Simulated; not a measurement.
# Band structure of CsCl

CsCl (space group Pm3̄m, No. 221); a = 4.123 Å. The plot shows bands computed with PBE (a plane-wave cutoff of 420 eV and 6 × 6 × 6 k-points). Dots are the computed points. Zero is the top of the valence band.

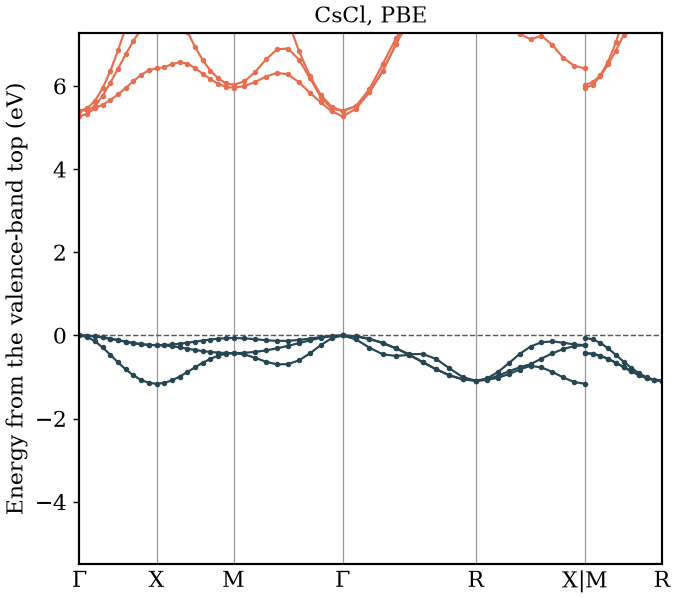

Both band edges lie at Γ on this path. The gap is 5.27 eV and direct on this path, to within 0.01 eV. The top valence bands (3 of them) reach down to −1.2 eV. Gaps from PBE tend to fall short of measured ones, often by a third or more. The run leaves out spin–orbit coupling, which splits some of these bands by up to a few tenths of an eV.

The run (SCF, optical response and bands, PBE, CsCl, 2 atoms, k-mesh 6×6×6, cutoff 420 eV, dense mesh 8×8×8) took 5.4 s on 4 threads of Arm Neoverse V2, shared host.
